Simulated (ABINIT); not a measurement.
# K2S (Fm-3m): one start, several treatments of the self-energy, part 2 of 2

How much does the gap of K2S (Fm-3m) depend on the approximation to the self-energy?

ABINIT 10.8.3.22 (patched build); LDA and many-body steps on it, plane waves. Known limits of the many-body steps: not at the basis limit; coarse k mesh.

So far. Step 6 (G0W0, von der Linden-Horsch plasmon pole): Against G0W0 in ABINIT (2×2×2 mesh, 88 bands, screening to 122.5 eV, Godby-Needs plasmon pole), the gap moves by +0.134 eV. Step 7 (G0W0, Engel-Farid plasmon pole): Against G0W0 in ABINIT (2×2×2 mesh, 88 bands, screening to 122.5 eV, Godby-Needs plasmon pole), the gap moves by +0.039 eV.

### 8. One-shot SEX

This step: one-shot SEX on LDA, plane waves, norm-conserving pseudopotentials.

The input, run.abi:

```
acell 3*1.0 Angstrom
rprim 
  -0.000000000000 3.695500000000 3.695500000000
  3.695500000000 -0.000000000000 3.695500000000
  3.695500000000 3.695500000000 -0.000000000000
ntypat 2
znucl 19 16
natom 3
typat 1 1 2
xred 
  0.250000000000 0.250000000000 0.250000000000
  0.750000000000 0.750000000000 0.750000000000
  0.000000000000 0.000000000000 0.000000000000
pp_dirpath "pseudos"
pseudos "K.upf, S.upf"
ecut 32
ngkpt 2 2 2
nshiftk 1
shiftk 0 0 0
kptopt 1
chksymbreak 0
istwfk *1
occopt 1
irdwfk 1
optdriver 4
nband 88
gwcalctyp 6
ecutsigx 32
symsigma 1
nkptgw 2
kptgw 
  0.5000000000 0.5000000000 0.0000000000
  0.0000000000 0.0000000000 0.0000000000
bdgw 
  11 14
  10 15
ecuteps 4.5
irdscr 1
indata_prefix "in"
outdata_prefix "out"
tmpdata_prefix "tmp"
```

Command:

```sh
> abinit run.abi > log
```

Numbers of over 12 decimals in the logs are rounded to 6 here.

Log:

```text
.Version 10.8.3.22 of ABINIT. v10.8.2 released Aug 2026.

 Symmetries : space group Fm -3 m (#225); Bravais cF (face-center cubic)
[... echo of the input left out ...]
== DATASET  1 ==================================================================
-   mpi_nproc: 1, omp_nthreads: -1 (-1 if OMP is not activated)

--- !DatasetInfo
iteration_state: {dtset: 1, }
dimensions: {natom: 3, nkpt: 3, mband: 88, nsppol: 1, nspinor: 1, nspden: 1, mpw: 5961, }
cutoff_energies: {ecut:  32.0, pawecutdg:  -1.0, }
[...]
Band     E0 <VxcDFT>   SigX SigC(E0)      Z dSigC/dE  Sig(E)    E-E0       E
[...]
14   6.681  -9.293  -4.021   1.664   1.000   0.000  -2.357   6.936  13.616
       15   6.681  -9.293  -4.021   1.664   1.000   0.000  -2.357   6.936  13.616

== END DATASET(S) ==============================================================
================================================================================

 -outvars: echo values of variables after computation  --------
           etotal      0.0000000000E+00
            nband          88
             nkpt           3
          spgroup         225
 [... the other variables as echoed above ...]

 Calculation completed.
```

It took 3 s on 1 MPI rank of Arm Neoverse V2, shared host; peak memory 0.28 GiB.

Numbers from this step:

```yaml
quasiparticle_gap_on_the_points_computed: 1.726 eV
starting_gap_on_the_mesh: 2.119 eV
k_of_the_valence_top: 0.5, 0.5, 0
k_of_the_conduction_bottom: 0, 0, 0
least_direct_quasiparticle_gap_on_the_computed_points: 2.09 eV
```

Against G0W0 in ABINIT (2×2×2 mesh, 88 bands, screening to 122.5 eV, Godby-Needs plasmon pole), the gap moves by −2.057 eV.

### 9. One-shot COHSEX

This step: one-shot COHSEX on LDA, plane waves, norm-conserving pseudopotentials.

run.abi, as its differences from that of step 8:

```diff
@@ -26,3 +26,3 @@
 nband 88
-gwcalctyp 6
+gwcalctyp 7
 ecutsigx 32
```

Command:

```sh
> abinit run.abi > log
```

Log:

```text
.Version 10.8.3.22 of ABINIT. v10.8.2 released Aug 2026.

 Symmetries : space group Fm -3 m (#225); Bravais cF (face-center cubic)
[... echo of the input left out ...]
== DATASET  1 ==================================================================
-   mpi_nproc: 1, omp_nthreads: -1 (-1 if OMP is not activated)

--- !DatasetInfo
iteration_state: {dtset: 1, }
dimensions: {natom: 3, nkpt: 3, mband: 88, nsppol: 1, nspinor: 1, nspden: 1, mpw: 5961, }
cutoff_energies: {ecut:  32.0, pawecutdg:  -1.0, }
[...]
Band     E0 <VxcDFT>   SigX SigC(E0)      Z dSigC/dE  Sig(E)    E-E0       E
[...]
14   6.681  -9.293  -4.021  -4.392   1.000   0.000  -8.412   0.880   7.561
       15   6.681  -9.293  -4.021  -4.392   1.000   0.000  -8.412   0.880   7.561

== END DATASET(S) ==============================================================
================================================================================

 -outvars: echo values of variables after computation  --------
           etotal      0.0000000000E+00
            nband          88
             nkpt           3
          spgroup         225
 [... the other variables as echoed above ...]

 Calculation completed.
```

Wall time 3.1 s (1 MPI rank); peak memory 0.28 GiB.

This step gave:

* quasiparticle gap on the points computed: 5.258 eV
* starting gap on the mesh: 2.119 eV
* k of the valence top: 0.5, 0.5, 0
* k of the conduction bottom: 0, 0, 0
* least direct quasiparticle gap on the computed points: 5.398 eV

Against G0W0 in ABINIT (2×2×2 mesh, 88 bands, screening to 122.5 eV, Godby-Needs plasmon pole), the gap moves by +1.475 eV.

### 10. One-shot Hartree-Fock

This step: one-shot Hartree-Fock on LDA, plane waves, norm-conserving pseudopotentials.

run.abi, as its differences from that of step 9:

```diff
@@ -25,4 +25,4 @@
 optdriver 4
-nband 88
-gwcalctyp 7
+nband 16
+gwcalctyp 5
 ecutsigx 32
@@ -36,4 +36,4 @@
   10 15
-ecuteps 4.5
-irdscr 1
+ixc_sigma 40
+fftgw 31
 indata_prefix "in"
```

Command:

```sh
> abinit run.abi > log
```

Log:

```text
.Version 10.8.3.22 of ABINIT. v10.8.2 released Aug 2026.

 Symmetries : space group Fm -3 m (#225); Bravais cF (face-center cubic)
[... echo of the input left out ...]
== DATASET  1 ==================================================================
-   mpi_nproc: 1, omp_nthreads: -1 (-1 if OMP is not activated)

--- !DatasetInfo
iteration_state: {dtset: 1, }
dimensions: {natom: 3, nkpt: 3, mband: 16, nsppol: 1, nspinor: 1, nspden: 1, mpw: 5961, }
cutoff_energies: {ecut:  32.0, pawecutdg:  -1.0, }
[...]
Band     E0 <VxcDFT>   SigX SigC(E0)      Z dSigC/dE  Sig(E)    E-E0       E
[...]
14   6.681  -9.293  -4.021   0.000   1.000   0.000  -4.021   5.272  11.953
       15   6.681  -9.293  -4.021   0.000   1.000   0.000  -4.021   5.272  11.953

== END DATASET(S) ==============================================================
================================================================================

 -outvars: echo values of variables after computation  --------
           etotal      0.0000000000E+00
            nband          16
             nkpt           3
          spgroup         225
 [... the other variables as echoed above ...]

 Calculation completed.
```

It took 2.7 s on 1 MPI rank; peak memory 0.25 GiB.

Numbers from this step:

```
quasiparticle gap on the points computed              : 9.055 eV
starting gap on the mesh                              : 2.119 eV
k of the valence top                                  : 0.5, 0.5, 0
k of the conduction bottom                            : 0, 0, 0
least direct quasiparticle gap on the computed points : 9.195 eV
```

Against G0W0 in ABINIT (2×2×2 mesh, 88 bands, screening to 122.5 eV, Godby-Needs plasmon pole), the gap moves by +5.272 eV.

### 11. Screening, 2×2×2 mesh, 88 bands, screening to 122.5 eV

This step: RPA screening on LDA, plane waves, norm-conserving pseudopotentials.

run.abi, as its differences from that of step 10:

```diff
@@ -24,16 +24,14 @@
 irdwfk 1
-optdriver 4
-nband 16
-gwcalctyp 5
-ecutsigx 32
-symsigma 1
-nkptgw 2
-kptgw 
-  0.5000000000 0.5000000000 0.0000000000
-  0.0000000000 0.0000000000 0.0000000000
-bdgw 
-  11 14
-  10 15
-ixc_sigma 40
-fftgw 31
+optdriver 3
+nband 88
+ecuteps 4.5
+inclvkb 2
+awtr 1
+symchi 1
+gwcalctyp 2
+nfreqre 16
+freqremax 40 eV
+nfreqim 8
+spmeth 1
+nomegasf 120
 indata_prefix "in"
```

Command:

```sh
> abinit run.abi > log
```

Log:

```text
.Version 10.8.3.22 of ABINIT. v10.8.2 released Aug 2026.

 Symmetries : space group Fm -3 m (#225); Bravais cF (face-center cubic)
[... echo of the input left out ...]
== DATASET  1 ==================================================================
-   mpi_nproc: 1, omp_nthreads: -1 (-1 if OMP is not activated)

--- !DatasetInfo
iteration_state: {dtset: 1, }
dimensions: {natom: 3, nkpt: 3, mband: 88, nsppol: 1, nspinor: 1, nspden: 1, mpw: 5961, }
cutoff_energies: {ecut:  32.0, pawecutdg:  -1.0, }
electrons: {nelect:   2.40000000E+01, charge:   0.00000000E+00, occopt:   1.00000000E+00, tsmear:   1.00000000E-02, }

 SCREENING: Calculation of the susceptibility and dielectric matrices

 Based on a program developped by R.W. Godby, V. Olevano, G. Onida, and L. Reining.
 Incorporated in ABINIT by V. Olevano, G.-M. Rignanese, and M. Torrent.
.Using double precision arithmetic ; gwpc =  8

[... cell and pseudopotentials left out ...]
--------------------------------------------------------------------------------

 ==== K-mesh for the wavefunctions ====
 Number of points in the irreducible wedge :     3
[... list of points left out ...]
 Together with 48 symmetry operations and time-reversal symmetry
 yields     8 points in the full Brillouin Zone.

 ==== Q-mesh for the screening function ====
 Number of points in the irreducible wedge :     3
[... list of points left out ...]
 Together with 48 symmetry operations and time-reversal symmetry
 yields     8 points in the full Brillouin Zone.

 setmesh: FFT mesh size selected  =    36x   36x   36
          total number of points  =        46656

 vcoul_init : cutoff-mode = AUXILIARY_FUNCTION
 q-points for optical limit:   1
     1)      0.000010    0.000020    0.000030

- screening: taking advantage of time-reversal symmetry
- Maximum band index for partially occupied states nbvw = 12
- Remaining bands to be divided among processors   nbcw = 76
- Number of bands treated by each node ~76

 Number of electrons calculated from density =   24.0000; Expected =   24.0000
 average of density, n =  0.035234
 r_s =    1.8923
 omega_plasma =   18.1067 [eV]

 calculating chi0 at frequencies [eV] :
  1    0.000000E+00    0.000000E+00
  2    2.666667E+00    0.000000E+00
  3    5.333333E+00    0.000000E+00
[...]
23    0.000000E+00    4.611449E+01
 24    0.000000E+00    6.492970E+01

--------------------------------------------------------------------------------
  q-point number  1        q = ( 0.000000, 0.000000, 0.000000) [r.l.u.]
--------------------------------------------------------------------------------
[... chi0 elements left out ...]
  [... further frequencies ...]

 No. of calculated frequencies >  15, stop printing
 For q-point:  0.000010 0.000020 0.000030
  dielectric constant =   3.8730
  dielectric constant without local fields =   4.7172

  Average fulfillment of the sum rule on Im[epsilon] for q-point    1 :     59.15  [%]
[... wings left out ...]
  q-point number  2        q = ( 0.500000, 0.000000, 0.000000) [r.l.u.]
--------------------------------------------------------------------------------
[... chi0 elements left out ...]
  [... further frequencies ...]

 No. of calculated frequencies >  15, stop printing
  Average fulfillment of the sum rule on Im[epsilon] for q-point    2 :     65.68  [%]

 [... 1 further q-points ...]
```

Wall time 20 s (1 MPI rank); peak memory 0.55 GiB.

This step gave:

```
ε∞ with local fields, on this mesh, along the program's q direction : 3.873
the same without local fields                                       : 4.717
plasma frequency                                                    : 18.11 eV
plane waves in the screening matrix                                 : 331
```

### 12. G0W0, contour deformation

This step: G0W0 on LDA, plane waves, norm-conserving pseudopotentials.

run.abi, as its differences from that of step 11:

```diff
@@ -24,14 +24,16 @@
 irdwfk 1
-optdriver 3
+optdriver 4
 nband 88
+gwcalctyp 2
+ecutsigx 32
+symsigma 1
+nkptgw 2
+kptgw 
+  0.5000000000 0.5000000000 0.0000000000
+  0.0000000000 0.0000000000 0.0000000000
+bdgw 
+  11 14
+  10 15
 ecuteps 4.5
-inclvkb 2
-awtr 1
-symchi 1
-gwcalctyp 2
-nfreqre 16
-freqremax 40 eV
-nfreqim 8
-spmeth 1
-nomegasf 120
+irdscr 1
 indata_prefix "in"
```

Command:

```sh
> abinit run.abi > log
```

Log:

```text
.Version 10.8.3.22 of ABINIT. v10.8.2 released Aug 2026.

 Symmetries : space group Fm -3 m (#225); Bravais cF (face-center cubic)
[... echo of the input left out ...]
== DATASET  1 ==================================================================
-   mpi_nproc: 1, omp_nthreads: -1 (-1 if OMP is not activated)

--- !DatasetInfo
iteration_state: {dtset: 1, }
dimensions: {natom: 3, nkpt: 3, mband: 88, nsppol: 1, nspinor: 1, nspden: 1, mpw: 5961, }
cutoff_energies: {ecut:  32.0, pawecutdg:  -1.0, }
[...]
Band     E0 <VxcDFT>   SigX SigC(E0)      Z dSigC/dE  Sig(E)    E-E0       E
[...]
15   6.681  -9.293  -4.021  -3.016   0.773  -0.293  -7.548   1.744   8.425
       15   0.000   0.000   0.000  -0.000   0.000   0.000  -0.000  -0.000  -0.000

== END DATASET(S) ==============================================================
================================================================================

 -outvars: echo values of variables after computation  --------
           etotal      0.0000000000E+00
            nband          88
             nkpt           3
          spgroup         225
 [... the other variables as echoed above ...]

 Calculation completed.
```

Wall time 10 s (1 MPI rank); peak memory 0.47 GiB.

Numbers from this step:

```yaml
g0w0_gap_on_the_points_computed: 3.641 eV
starting_gap_on_the_mesh: 2.119 eV
k_of_the_valence_top: 0.5, 0.5, 0
k_of_the_conduction_bottom: 0, 0, 0
least_direct_g0w0_gap_on_the_computed_points: 3.807 eV
```

Against G0W0 in ABINIT (2×2×2 mesh, 88 bands, screening to 122.5 eV, Godby-Needs plasmon pole), the gap moves by −0.142 eV.

### 13. Screening, 2×2×2 mesh, 88 bands, screening to 122.5 eV

This step: RPA screening on LDA, plane waves, norm-conserving pseudopotentials.

run.abi, as its differences from that of step 12:

```diff
@@ -24,16 +24,11 @@
 irdwfk 1
-optdriver 4
+optdriver 3
 nband 88
-gwcalctyp 2
-ecutsigx 32
-symsigma 1
-nkptgw 2
-kptgw 
-  0.5000000000 0.5000000000 0.0000000000
-  0.0000000000 0.0000000000 0.0000000000
-bdgw 
-  11 14
-  10 15
 ecuteps 4.5
-irdscr 1
+inclvkb 2
+awtr 1
+symchi 1
+gwcalctyp 1
+nfreqre 0
+nfreqim 16
 indata_prefix "in"
```

Command:

```sh
> abinit run.abi > log
```

Log:

```text
.Version 10.8.3.22 of ABINIT. v10.8.2 released Aug 2026.

 Symmetries : space group Fm -3 m (#225); Bravais cF (face-center cubic)
[... echo of the input left out ...]
== DATASET  1 ==================================================================
-   mpi_nproc: 1, omp_nthreads: -1 (-1 if OMP is not activated)

--- !DatasetInfo
iteration_state: {dtset: 1, }
dimensions: {natom: 3, nkpt: 3, mband: 88, nsppol: 1, nspinor: 1, nspden: 1, mpw: 5961, }
cutoff_energies: {ecut:  32.0, pawecutdg:  -1.0, }
[...]
No. of calculated frequencies >  15, stop printing
 For q-point:  0.000010 0.000020 0.000030
  dielectric constant =   3.8567
  dielectric constant without local fields =   4.6950

  Average fulfillment of the sum rule on Im[epsilon] for q-point    1 :     59.15  [%]
[... wings left out ...]
  q-point number  2        q = ( 0.500000, 0.000000, 0.000000) [r.l.u.]
--------------------------------------------------------------------------------
[... chi0 elements left out ...]
  [... further frequencies ...]

 No. of calculated frequencies >  15, stop printing
  Average fulfillment of the sum rule on Im[epsilon] for q-point    2 :     65.67  [%]

 [... 1 further q-points ...]
```

Elapsed: 29 s, on 1 MPI rank; peak memory 0.34 GiB.

This step gave:

- ε∞ with local fields, on this mesh, along the program's q direction: 3.857
- the same without local fields: 4.695
- plasma frequency: 18.11 eV
- plane waves in the screening matrix: 331

### 14. G0W0, analytic continuation

This step: G0W0 on LDA, plane waves, norm-conserving pseudopotentials.

run.abi, as its differences from that of step 13:

```diff
@@ -24,11 +24,18 @@
 irdwfk 1
-optdriver 3
+optdriver 4
 nband 88
+gwcalctyp 1
+ecutsigx 32
+symsigma 1
+nkptgw 2
+kptgw 
+  0.5000000000 0.5000000000 0.0000000000
+  0.0000000000 0.0000000000 0.0000000000
+bdgw 
+  11 14
+  10 15
 ecuteps 4.5
-inclvkb 2
-awtr 1
-symchi 1
-gwcalctyp 1
-nfreqre 0
-nfreqim 16
+irdscr 1
+nomegasi 12
+omegasimax 25 eV
 indata_prefix "in"
```

Command:

```sh
> abinit run.abi > log
```

Log:

```text
.Version 10.8.3.22 of ABINIT. v10.8.2 released Aug 2026.

 Symmetries : space group Fm -3 m (#225); Bravais cF (face-center cubic)
[... echo of the input left out ...]
== DATASET  1 ==================================================================
-   mpi_nproc: 1, omp_nthreads: -1 (-1 if OMP is not activated)

--- !DatasetInfo
iteration_state: {dtset: 1, }
dimensions: {natom: 3, nkpt: 3, mband: 88, nsppol: 1, nspinor: 1, nspden: 1, mpw: 5961, }
cutoff_energies: {ecut:  32.0, pawecutdg:  -1.0, }
[...]
Band     E0 <VxcDFT>   SigX SigC(E0)      Z dSigC/dE  Sig(E)    E-E0       E
[...]
15   4.214  -9.293  -4.021  -2.949   0.841  -0.182  -7.366   1.927   6.141
       15   0.000   0.000   0.000  -0.156  -0.064  -0.090  -0.341  -0.341  -0.341

== END DATASET(S) ==============================================================
================================================================================

 -outvars: echo values of variables after computation  --------
           etotal      0.0000000000E+00
            nband          88
             nkpt           3
          spgroup         225
 [... the other variables as echoed above ...]

 Calculation completed.
```

Elapsed: 18 s, on 1 MPI rank; peak memory 0.45 GiB.

This step gave:

| Quantity | Value |
| --- | --- |
| G0W0 gap on the points computed | 3.657 eV |
| starting gap on the mesh | 2.119 eV |
| k of the valence top | 0.5, 0.5, 0 |
| k of the conduction bottom | 0, 0, 0 |
| least direct G0W0 gap on the computed points | 3.84 eV |

Against G0W0 in ABINIT (2×2×2 mesh, 88 bands, screening to 122.5 eV, Godby-Needs plasmon pole), the gap moves by −0.126 eV.

### 15. The runs together

Times are wall times on 1 MPI rank of Arm Neoverse V2, shared host, good to a factor of about two. A run's time includes the screening step that it read.

| run | mesh | bands | screening cutoff (eV) | DFT gap (eV) | gap on the mesh (eV) | direct (eV) | ε∞ used | time |
| --- | --- | --- | --- | --- | --- | --- | --- | --- |
| G0W0, Godby-Needs plasmon pole | 2×2×2 | 88 | 122.5 | 2.119 | 3.783 | 3.955 | 3.86 | 30 s |
| G0W0, Hybertsen-Louie plasmon pole | 2×2×2 | 88 | 122.5 | 2.119 | 3.920 | 4.105 | 3.86 | 29 s |
| G0W0, von der Linden-Horsch plasmon pole | 2×2×2 | 88 | 122.5 | 2.119 | 3.917 | 4.104 | 3.86 | 22 s |
| G0W0, Engel-Farid plasmon pole | 2×2×2 | 88 | 122.5 | 2.119 | 3.822 | 3.995 | 3.86 | 22 s |
| one-shot SEX | 2×2×2 | 88 | 122.5 | 2.119 | 1.726 | 2.090 | 3.86 | 17 s |
| one-shot COHSEX | 2×2×2 | 88 | 122.5 | 2.119 | 5.258 | 5.398 | 3.86 | 17 s |
| one-shot Hartree-Fock | 2×2×2 | - | - | 2.119 | 9.055 | 9.195 | - | 2.7 s |
| G0W0, contour deformation | 2×2×2 | 88 | 122.5 | 2.119 | 3.641 | 3.807 | 3.87 | 31 s |
| G0W0, analytic continuation | 2×2×2 | 88 | 122.5 | 2.119 | 3.657 | 3.840 | 3.86 | 46 s |

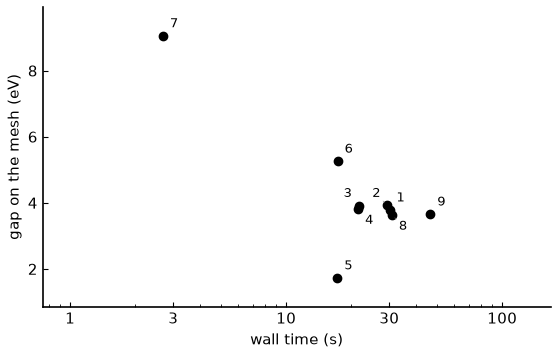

Result against wall time. Points are numbered: 1 G0W0, Godby-Needs plasmon ; 2 G0W0, Hybertsen-Louie plas; 3 G0W0, von der Linden-Horsc; 4 G0W0, Engel-Farid plasmon ; 5 one-shot SEX; 6 one-shot COHSEX; 7 one-shot Hartree-Fock; 8 G0W0, contour deformation; 9 G0W0, analytic continuatio.

### 16. Outcome

| Property | Result |
| --- | --- |
| G0W0, Godby-Needs plasmon pole | 3.783 eV |
| G0W0, Hybertsen-Louie plasmon pole | 3.920 eV |
| G0W0, von der Linden-Horsch plasmon pole | 3.917 eV |
| G0W0, Engel-Farid plasmon pole | 3.822 eV |
| one-shot SEX | 1.726 eV |
| one-shot COHSEX | 5.258 eV |
| one-shot Hartree-Fock | 9.055 eV |
| G0W0, contour deformation | 3.641 eV |
| G0W0, analytic continuation | 3.657 eV |
| known limits | not at the basis limit; coarse k mesh |

What this shows: G0W0, Hybertsen-Louie plasmon pole: +0.137 eV against G0W0, Godby-Needs plasmon pole. G0W0, von der Linden-Horsch plasmon pole: +0.134 eV against G0W0, Godby-Needs plasmon pole. G0W0, Engel-Farid plasmon pole: +0.039 eV against G0W0, Godby-Needs plasmon pole. One-shot SEX: −2.057 eV against G0W0, Godby-Needs plasmon pole. One-shot COHSEX: +1.475 eV against G0W0, Godby-Needs plasmon pole. One-shot Hartree-Fock: +5.272 eV against G0W0, Godby-Needs plasmon pole. G0W0, contour deformation: −0.142 eV against G0W0, Godby-Needs plasmon pole. G0W0, analytic continuation: −0.126 eV against G0W0, Godby-Needs plasmon pole. Bare exchange alone opens the gap to 9.05 eV; against G0W0, correlation takes back 5.27 eV. Static COHSEX lies above G0W0: it lacks the factor Z and overstates the Coulomb hole of the filled states. Bands and cutoff are finite, so the gap is not at the basis limit. The miss can reach some tenths of an eV and take either sign; the mesh is an error of its own. In the G0W0 runs levels were corrected at 2 k points alone, so a gap called «on the mesh» is the least over those, and an edge elsewhere would be missed. The 2×2×2 mesh is coarse for this cell, which bears on the long-range parts of exchange and screening.

[Paths, hosts, dates, memory and timing lines, banners, echoed tables and standing remarks are left out of the program output.]

[Logs are printed without paths, hosts, clocks, repeated set-up lines and the standing remarks that a program may print on its own settings, such as how far it seeks lower states.]

[Runs of the session that timed out or met a known fault of the program may be left out.]

[Hosts, paths, dates, database ids (printed as entryN), source tags and the programs' standing remarks are cut or masked in the printed files.]

[G0W0 gaps are taken among the corrected bands and points alone; a level outside them can change the order at an edge.]

[Where the unnamed code stands beside ABINIT at settings called matched, ABINIT's density can come from a denser mesh and the files from another edition; pairs whose starting gaps differed by over 0.03 eV were left out, so agreement reads better than it is.]
